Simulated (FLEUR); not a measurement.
## Fixed-spin-moment curve of ZnNi with FLEUR

Aim: the energy of ZnNi as a function of its total spin moment.

Method: PBE; all-electron FLAPW, Dirac cores, scalar-relativistic bands, in FLEUR MaX-R8.1.

The database entry behind the starting cell is an old determination (1936), so it need not match the best structure at ambient conditions.

### Step 1. Set-up

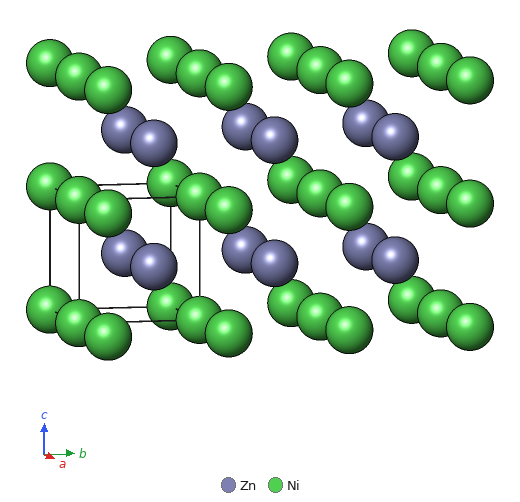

The cell as given, slightly off an axis (zinc blue, nickel green). 2×3×2 cells are drawn. Some periodic images of atoms are drawn too.

### Step 2. The free run

The free run tells which range of moments is worth scanning.

inpgen writes inp.xml from crystal.txt; cutoffs, mixing, functional, smearing and local orbitals are then set in the file. The k list default-1 (kpts.xml, not shown) is a Γ-centred 12×12×12 mesh; where the ranks do not divide the number of points, some are split in two of half the weight.

inp.xml

```
<?xml version="1.0" encoding="UTF-8" standalone="no"?>
<fleurInput fleurInputVersion="0.39">
   <comment>
      ZnNi
   </comment>
   <calculationSetup>
      <cutoffs Kmax="3.6" Gmax="10.8" GmaxXC="10.8" numbands="0"/>
      <scfLoop itmax="120" minDistance="0.00002" maxIterBroyd="15" imix="Anderson" alpha="0.05" precondParam="0.0" spinf="2.0" sdNocoIR="T"/>
      <coreElectrons ctail="T" frcor="F" kcrel="0" coretail_lmax="0"/>
      <xcFunctional name="pbe" relativisticCorrections="F"/>
      <magnetism jspins="2"/>
      <soc l_soc="F" theta="0.0" phi="0.0" spav="F"/>
      <expertModes spex="0" secvar="F"/>
      <geometryOptimization l_f="F" forcealpha="1.0" forcemix="BFGS" epsdisp="0.00001" epsforce="0.00001"/>
      <ldaU l_linMix="F" mixParam="0.05" spinf="1.0"/>
   </calculationSetup>
   <cell>
      <bzIntegration valenceElectrons="30.0" mode="hist" fermiSmearingEnergy="0.00183747">
         <kPointListSelection listName="default-1"/>
         <xi:include xmlns:xi="http://www.w3.org/2001/XInclude" href="kpts.xml"> </xi:include>
      </bzIntegration>
      <xi:include xmlns:xi="http://www.w3.org/2001/XInclude" href="sym.xml"> </xi:include>
      <bulkLattice scale="1.0">
         <bravaisMatrix>
            <row-1>    5.4958904881741795     0.0000000000000000     0.0000000000000000</row-1>
            <row-2>    0.0000000000000000     5.4958904881741795     0.0000000000000000</row-2>
            <row-3>    0.0000000000000000     0.0000000000000000     5.4958904881741795</row-3>
         </bravaisMatrix>
      </bulkLattice>
   </cell>
   <atomSpecies>
      <species name="Zinc (Zn)" element="Zn" atomicNumber="30">
         <mtSphere radius="2.32" gridPoints="767" logIncrement="0.016"/>
         <atomicCutoffs lmax="8" lnonsphr="6"/>
         <electronConfig flipSpins="F">
            <coreConfig>(1s1/2) (2s1/2) (2p1/2) (2p3/2) (3s1/2) (3p1/2) (3p3/2)</coreConfig>
            <valenceConfig>(4s1/2) (3d3/2) (3d5/2)</valenceConfig>
         </electronConfig>
         <energyParameters s="4" p="4" d="3" f="4"/>
      </species>
      <species name="Nickel (Ni1.000" element="Ni" atomicNumber="28">
         <mtSphere radius="2.32" gridPoints="767" logIncrement="0.016"/>
         <atomicCutoffs lmax="8" lnonsphr="6"/>
         <electronConfig flipSpins="F">
            <coreConfig>(1s1/2) (2s1/2) (2p1/2) (2p3/2)</coreConfig>
            <valenceConfig>(3s1/2) (3p1/2) (3p3/2) (4s1/2) (3d3/2) (3d5/2)</valenceConfig>
            <stateOccupation state="(3d3/2)" spinUp="1.6" spinDown="1.6"/>
            <stateOccupation state="(3d5/2)" spinUp="2.9" spinDown="1.9"/>
         </electronConfig>
         <energyParameters s="4" p="4" d="3" f="4"/>
         <lo type="SCLO" l="0" n="3" eDeriv="0"/>
         <lo type="SCLO" l="1" n="3" eDeriv="0"/>
      </species>
   </atomSpecies>
   <atomGroups>
      <atomGroup species="Zinc (Zn)">
         <relPos label="                   1">1.000/2.000 1.000/2.000 1.000/2.000</relPos>
         <force calculate="T" relaxXYZ="TTT"/>
      </atomGroup>
      <atomGroup species="Nickel (Ni1.000">
         <relPos label="                   2">.0000000000 .0000000000 .0000000000</relPos>
         <force calculate="T" relaxXYZ="TTT"/>
      </atomGroup>
   </atomGroups>
   <output dos="F" band="F" slice="F">
      <bandDOS minEnergy="-.5*Htr" maxEnergy="0.5*Htr" sigma="0.015" storeEVData="T"/>
      <plotting iplot="0" polar="F">
         <plot TwoD="T" vec1="  1.0  0.0  0.0" vec2="  0.0  1.0  0.0" vec3="  0.0  0.0  1.0" zero="  0.0  0.0  0.0" file="plot"/>
      </plotting>
      <moessbauerParams electricFieldGradient="F" isomerShift="F" coreHyperfine="F" valenceHyperfine="F"/>
   </output>
</fleurInput>
```

crystal.txt

```
ZnNi
&input film=F cartesian=F /
2.90830000000  0.00000000000  0.00000000000
0.00000000000  2.90830000000  0.00000000000
0.00000000000  0.00000000000  2.90830000000
1.8897261246
1.0 1.0 1.0

2
30 0.50000000000  0.50000000000  0.50000000000
28 0.00000000000  0.00000000000  0.00000000000 : 1.000

&kpt div1=12 div2=12 div3=12 gamma=T /
```

Command:

```bash
$ OMP_NUM_THREADS=1 inpgen -f crystal.txt > inpgen.log  # inp.xml is then edited as shown
$ OMP_NUM_THREADS=1 mpirun -n 4 fleur_MPI > fleur.log
```

Output:

```text
Welcome to FLEUR        (www.flapw.de)
      MaX-Release 8.1          (www.max-centre.eu)

 ========== k-point set info ==========
 Selected k-point list: default-1
 k-point list type: mesh
 12 x 12 x 12
 Number of k points: 84

 ------------Calculation Setup---------------------------
 Number of MPI-tasks      :            4
 Number of PE/node        :            4
 Number of OMP-threads    :            1
 k-points in parallel     :            4
 pe's per k-point         :            1
 No of k-point loops      :           21
 Eigenvalue solver        :       lapack
 Number of basis functions:          152
 Approximate size of matrices (H+S) per k-point:         0.000 GB
 --------------------------------------------------------
 Iteration:     1   Distance:      33.14125012 me/bohr^3
 Iteration:     2   Distance:      20.40077189 me/bohr^3
 Iteration:     3   Distance:      14.15041753 me/bohr^3
 Iteration:     4   Distance:      13.24365425 me/bohr^3
 Iteration:     5   Distance:       8.52974474 me/bohr^3
 Iteration:     6   Distance:       6.04985915 me/bohr^3
 Iteration:     7   Distance:       3.61192819 me/bohr^3
 Iteration:     8   Distance:       2.83962973 me/bohr^3
 Iteration:     9   Distance:       2.04634785 me/bohr^3
 Iteration:    10   Distance:       2.53025462 me/bohr^3
 Iteration:    11   Distance:       1.20935194 me/bohr^3
 Iteration:    12   Distance:       1.08511942 me/bohr^3
 Iteration:    13   Distance:       0.43325971 me/bohr^3
 Iteration:    14   Distance:       0.42651650 me/bohr^3
 Iteration:    15   Distance:       0.08419462 me/bohr^3
 Iteration:    16   Distance:       0.07966310 me/bohr^3
 Iteration:    17   Distance:       0.07652902 me/bohr^3
 Iteration:    18   Distance:       0.05960774 me/bohr^3
 Iteration:    19   Distance:       0.02426407 me/bohr^3
 Iteration:    20   Distance:       0.01427368 me/bohr^3
 Iteration:    21   Distance:       0.01139801 me/bohr^3
 Iteration:    22   Distance:       0.00105700 me/bohr^3
 Iteration:    23   Distance:       0.00130860 me/bohr^3
 Iteration:    24   Distance:       0.00033000 me/bohr^3
 Iteration:    25   Distance:       0.00018385 me/bohr^3
 Iteration:    26   Distance:       0.00006784 me/bohr^3
 Iteration:    27   Distance:       0.00000774 me/bohr^3

 ********************************************************************
 Run finished successfully
 Stop message:
   all done
 ********************************************************************

--- out.xml (last complete iteration) ---
<iteration numberForCurrentRun="   27" overallNumber="   27">
         <energyParameters units="Htr">
            <atomicEP atomType="1" spin="1" branch="4s" branchLowest="-4.34" branchHighest="1.28" value="0.1150991787"/>
            <atomicEP atomType="1" spin="1" branch="4p" branchLowest="-2.65" branchHighest="1.90" value="0.2804928361"/>
            <atomicEP atomType="1" spin="1" branch="3d" branchLowest="-9.99" branchHighest="0.10" value="0.0431222668"/>
            <atomicEP atomType="1" spin="1" branch="4f" branchLowest="-9.99" branchHighest="3.52" value="0.6159075174"/>
            <atomicEP atomType="2" spin="1" branch="4s" branchLowest="-3.48" branchHighest="1.58" value="0.1646201765"/>
            <atomicEP atomType="2" spin="1" branch="4p" branchLowest="-2.02" branchHighest="2.17" value="0.3076509121"/>
            <atomicEP atomType="2" spin="1" branch="3d" branchLowest="-9.99" branchHighest="0.34" value="0.2387728093"/>
            <atomicEP atomType="2" spin="1" branch="4f" branchLowest="-9.99" branchHighest="3.54" value="0.6292968029"/>
            <loAtomicEP atomType="2" spin="1" branch="3s" branchLowest="-35.47" branchHighest="-3.48" value="-3.4844366266"/>
            <loAtomicEP atomType="2" spin="1" branch="3p" branchLowest="-30.43" branchHighest="-2.02" value="-2.0303025050"/>
            <atomicEP atomType="1" spin="2" branch="4s" branchLowest="-4.34" branchHighest="1.28" value="0.1150991011"/>
            <atomicEP atomType="1" spin="2" branch="4p" branchLowest="-2.65" branchHighest="1.90" value="0.2804927357"/>
            <atomicEP atomType="1" spin="2" branch="3d" branchLowest="-9.99" branchHighest="0.10" value="0.0431222629"/>
            <atomicEP atomType="1" spin="2" branch="4f" branchLowest="-9.99" branchHighest="3.52" value="0.6159074004"/>
            <atomicEP atomType="2" spin="2" branch="4s" branchLowest="-3.48" branchHighest="1.58" value="0.1646200873"/>
            <atomicEP atomType="2" spin="2" branch="4p" branchLowest="-2.02" branchHighest="2.17" value="0.3076508062"/>
            <atomicEP atomType="2" spin="2" branch="3d" branchLowest="-9.99" branchHighest="0.34" value="0.2387727766"/>
            <atomicEP atomType="2" spin="2" branch="4f" branchLowest="-9.99" branchHighest="3.54" value="0.6292966842"/>
            <loAtomicEP atomType="2" spin="2" branch="3s" branchLowest="-35.47" branchHighest="-3.48" value="-3.4844366527"/>
            <loAtomicEP atomType="2" spin="2" branch="3p" branchLowest="-30.43" branchHighest="-2.02" value="-2.0303025304"/>
         </energyParameters>
         <bandgap value="0.0093441307" units="eV"/>
         <sumValenceSingleParticleEnergies value="-16.2780555259" units="Htr"/>
         <FermiEnergy value="0.2976703946" units="Htr"/>
         <valenceDensity>
            <mtCharges spin="1">
               <mtCharge atomType="1" total="5.4532724" s="0.3001944" p="0.2675873" d="4.8708570" f="0.0113728"/>
               <mtCharge atomType="2" total="8.5697378" s="1.1913552" p="3.1760232" d="4.1925136" f="0.0074840"/>
            </mtCharges>
            <mtCharges spin="2">
               <mtCharge atomType="1" total="5.4532723" s="0.3001944" p="0.2675873" d="4.8708570" f="0.0113728"/>
               <mtCharge atomType="2" total="8.5697382" s="1.1913552" p="3.1760232" d="4.1925140" f="0.0074840"/>
            </mtCharges>
            <spinDependentCharge spin="1" total="14.9999998" interstitial="0.9769897" mtSpheres="14.0230101"/>
            <spinDependentCharge spin="2" total="15.0000002" interstitial="0.9769897" mtSpheres="14.0230105"/>
            <totalCharge value="30.0000000000"/>
         </valenceDensity>
         <coreStates atomType="     1" atomicNumber=" 30" spin="1" kinEnergy="    858.1881282747" eigValSum="   -513.4397256857" lostElectrons=" 0.001170">
            <state n="1" l="0" j="0.5" energy="-349.5583908362" weight="1.0000000000"/>
            <state n="2" l="0" j="0.5" energy="-42.1454812883" weight="1.0000000000"/>
            <state n="2" l="1" j="0.5" energy="-37.0648482175" weight="1.0000000000"/>
            <state n="2" l="1" j="1.5" energy="-36.1876094052" weight="2.0000000000"/>
            <state n="3" l="0" j="0.5" energy="-4.3367677815" weight="1.0000000000"/>
            <state n="3" l="1" j="0.5" energy="-2.7282220878" weight="1.0000000000"/>
            <state n="3" l="1" j="1.5" energy="-2.6153983320" weight="2.0000000000"/>
         </coreStates>
         <coreStates atomType="     1" atomicNumber=" 30" spin="2" kinEnergy="    858.1881282411" eigValSum="   -513.4397256823" lostElectrons=" 0.001170">
            <state n="1" l="0" j="0.5" energy="-349.5583908361" weight="1.0000000000"/>
            <state n="2" l="0" j="0.5" energy="-42.1454812879" weight="1.0000000000"/>
            <state n="2" l="1" j="0.5" energy="-37.0648482172" weight="1.0000000000"/>
            <state n="2" l="1" j="1.5" energy="-36.1876094048" weight="2.0000000000"/>
            <state n="3" l="0" j="0.5" energy="-4.3367677809" weight="1.0000000000"/>
            <state n="3" l="1" j="0.5" energy="-2.7282220873" weight="1.0000000000"/>
            <state n="3" l="1" j="1.5" energy="-2.6153983316" weight="2.0000000000"/>
         </coreStates>
         <coreStates atomType="     2" atomicNumber=" 28" spin="1" kinEnergy="    677.2690413378" eigValSum="   -427.9193752639" lostElectrons=" 0.000000">
            <state n="1" l="0" j="0.5" energy="-301.1355479347" weight="1.0000000000"/>
            <state n="2" l="0" j="0.5" energy="-35.4726959130" weight="1.0000000000"/>
            <state n="2" l="1" j="0.5" energy="-30.8654705496" weight="1.0000000000"/>
            <state n="2" l="1" j="1.5" energy="-30.2228304333" weight="2.0000000000"/>
         </coreStates>
         <coreStates atomType="     2" atomicNumber=" 28" spin="2" kinEnergy="    677.2690412075" eigValSum="   -427.9193753065" lostElectrons=" 0.000000">
            <state n="1" l="0" j="0.5" energy="-301.1355479346" weight="1.0000000000"/>
            <state n="2" l="0" j="0.5" energy="-35.4726959262" weight="1.0000000000"/>
            <state n="2" l="1" j="0.5" energy="-30.8654705593" weight="1.0000000000"/>
            <state n="2" l="1" j="1.5" energy="-30.2228304432" weight="2.0000000000"/>
         </coreStates>
         <allElectronCharges>
            <spinDependentCharge spin="1" total="28.9999998" interstitial="0.9780718" mtSpheres="28.0219281"/>
            <spinDependentCharge spin="2" total="29.0000002" interstitial="0.9780717" mtSpheres="28.0219284"/>
            <totalCharge value="57.9999999822"/>
         </allElectronCharges>
         <magneticMomentsInMTSpheres units="muBohr">
            <globalMagMoment atomType="1" vec="0.00000   0.00000   0.00000"/>
            <localMagMoment atomType="1" vec="0.00000   0.00000   0.00000"/>
            <globalMagMoment atomType="2" vec="0.00000   0.00000   0.00000"/>
            <localMagMoment atomType="2" vec="0.00000   0.00000   0.00000"/>
         </magneticMomentsInMTSpheres>
         <moessbauerParams unitsHFF="kG" unitsIS="e/bohr^3" unitsEFG="Htr/bohr^2">
         </moessbauerParams>
         <totalEnergy value="    -3316.9703798989" units="Htr">
            <sumOfEigenvalues value="    -1898.9962574643">
               <coreElectrons value="-1882.7182019383"/>
               <valenceElectrons value="-16.2780555259"/>
            </sumOfEigenvalues>
            <densityCoulombPotentialIntegral value="-5097.5816738505"/>
            <densityEffectivePotentialIntegral value="-5273.4100246723"/>
            <chargeDenXCDenIntegral value="-135.2980294456"/>
            <FockExchangeEnergyValence value="0.0000000000"/>
            <FockExchangeEnergyCore value="0.0000000000"/>
            <atomTypeDependentContributions atomType="1">
               <electronNucleiInteractionDifferentMTs value="2161.4486998877"/>
               <MadelungTerm value="-11.2091625212"/>
            </atomTypeDependentContributions>
            <atomTypeDependentContributions atomType="2">
               <electronNucleiInteractionDifferentMTs value="1825.3792450761"/>
               <MadelungTerm value="-9.2581732510"/>
            </atomTypeDependentContributions>
            <tkbTimesEntropy value="0.0002863511"/>
            <freeEnergy value="-3316.9706662500"/>
            <extrapolationTo0K value="-3316.9705230745"/>
         </totalEnergy>
         <densityConvergence units="me/bohr^3">
            <chargeDensity spin="1" distance="0.0000073911"/>
            <chargeDensity spin="2" distance="0.0000016382"/>
            <overallChargeDensity distance="0.0000073953"/>
            <spinDensity distance="0.0000077416"/>
         </densityConvergence>
      </iteration>
```

Wall time 15 s (4 MPI ranks of Intel Xeon Platinum 8488C (Sapphire Rapids), shared host); peak memory 0.19 GiB; 60 s of CPU time.

The spin moment in the muffin-tin sphere vanishes on all atoms.

This step gave:

```
free energy                                                       : -90259.3700 eV
program's band gap on this mesh (in a metal only a level spacing) : 0.009344 eV
final state                                                       : non-magnetic
```

After 27 cycles the seed has died away: no moment is left.

### Step 3. No spin polarisation

Edit inp.xml of step 2 so:

```diff
@@ -10,3 +10,3 @@
       <xcFunctional name="pbe" relativisticCorrections="F"/>
-      <magnetism jspins="2"/>
+      <magnetism jspins="1"/>
       <soc l_soc="F" theta="0.0" phi="0.0" spav="F"/>
@@ -40,3 +40,3 @@
       </species>
-      <species name="Nickel (Ni1.000" element="Ni" atomicNumber="28">
+      <species name="Nickel (Ni)" element="Ni" atomicNumber="28">
          <mtSphere radius="2.32" gridPoints="767" logIncrement="0.016"/>
@@ -46,4 +46,4 @@
             <valenceConfig>(3s1/2) (3p1/2) (3p3/2) (4s1/2) (3d3/2) (3d5/2)</valenceConfig>
-            <stateOccupation state="(3d3/2)" spinUp="1.6" spinDown="1.6"/>
-            <stateOccupation state="(3d5/2)" spinUp="2.9" spinDown="1.9"/>
+            <stateOccupation state="(3d3/2)" spinUp="1.600000" spinDown="1.600000"/>
+            <stateOccupation state="(3d5/2)" spinUp="2.400000" spinDown="2.400000"/>
          </electronConfig>
@@ -59,3 +59,3 @@
       </atomGroup>
-      <atomGroup species="Nickel (Ni1.000">
+      <atomGroup species="Nickel (Ni)">
          <relPos label="                   2">.0000000000 .0000000000 .0000000000</relPos>
```

Edit crystal.txt of step 2 so:

```diff
@@ -10,3 +10,3 @@
 30 0.50000000000  0.50000000000  0.50000000000
-28 0.00000000000  0.00000000000  0.00000000000 : 1.000
+28 0.00000000000  0.00000000000  0.00000000000
```

Output:

```text
[banner, memory and clock lines left out]
Welcome to FLEUR        (www.flapw.de)
      MaX-Release 8.1          (www.max-centre.eu)

 ========== k-point set info ==========
 Selected k-point list: default-1
 k-point list type: mesh
 12 x 12 x 12
 Number of k points: 84

 [... set-up left out ...]
 Iteration:     1   Distance:      34.13318786 me/bohr^3
 Iteration:     2   Distance:      21.19211460 me/bohr^3
 Iteration:     3   Distance:       8.69078323 me/bohr^3
 Iteration:     4   Distance:       7.85500489 me/bohr^3
 Iteration:     5   Distance:       4.47448901 me/bohr^3
 Iteration:     6   Distance:       2.43593010 me/bohr^3
 Iteration:     7   Distance:       1.73924640 me/bohr^3
 Iteration:     8   Distance:       0.75554881 me/bohr^3
[... lines left out ...]
 Iteration:    14   Distance:       0.00010624 me/bohr^3
 Iteration:    15   Distance:       0.00016385 me/bohr^3
 Iteration:    16   Distance:       0.00010472 me/bohr^3
 Iteration:    17   Distance:       0.00004860 me/bohr^3
 Iteration:    18   Distance:       0.00002864 me/bohr^3
 Iteration:    19   Distance:       0.00000682 me/bohr^3

 ********************************************************************
 Run finished successfully
 Stop message:
   all done
 ********************************************************************

--- out.xml (last complete iteration) ---
<iteration numberForCurrentRun="   19" overallNumber="   19">
         [... left out ...]
         <bandgap value="0.0093449213" units="eV"/>
         <sumValenceSingleParticleEnergies value="-16.2780556652" units="Htr"/>
         <FermiEnergy value="0.2976703991" units="Htr"/>
         [... left out ...]
         <totalEnergy value="    -3316.9703798652" units="Htr">
            <sumOfEigenvalues value="    -1898.9962581095">
               <coreElectrons value="-1882.7182024443"/>
               <valenceElectrons value="-16.2780556652"/>
            </sumOfEigenvalues>
         [... left out ...]
            <freeEnergy value="-3316.9706662164"/>
            <extrapolationTo0K value="-3316.9705230408"/>
         </totalEnergy>
         <densityConvergence units="me/bohr^3">
            <chargeDensity spin="1" distance="0.0000068199"/>
         </densityConvergence>
      </iteration>
```

The job ended after 7.4 s (4 MPI ranks; peak memory 0.21 GiB; 29 s of CPU time).

This step gave:

* free energy: -90259.3700 eV
* program's band gap on this mesh (in a metal only a level spacing): 0.009345 eV
* final state: non-magnetic (no spin polarisation)

Its energy lies +0.0 meV a cell from the free run's.

(Continued in part 2 of 2.)

[Logs and program files are shortened in this print: banners, set-up blocks, solver, clock and traceback lines can be left out without a mark of their own.]

[Logs are printed without paths, hosts, clocks, repeated set-up lines and the standing remarks that a program may print on its own settings, such as how far it seeks lower states.]

[Hosts, paths, dates, database ids (printed as entryN), source tags and the programs' standing remarks are cut or masked in the printed files.]

[Where a cell is said to come from a database of computed structures, the database is the Materials Project.]
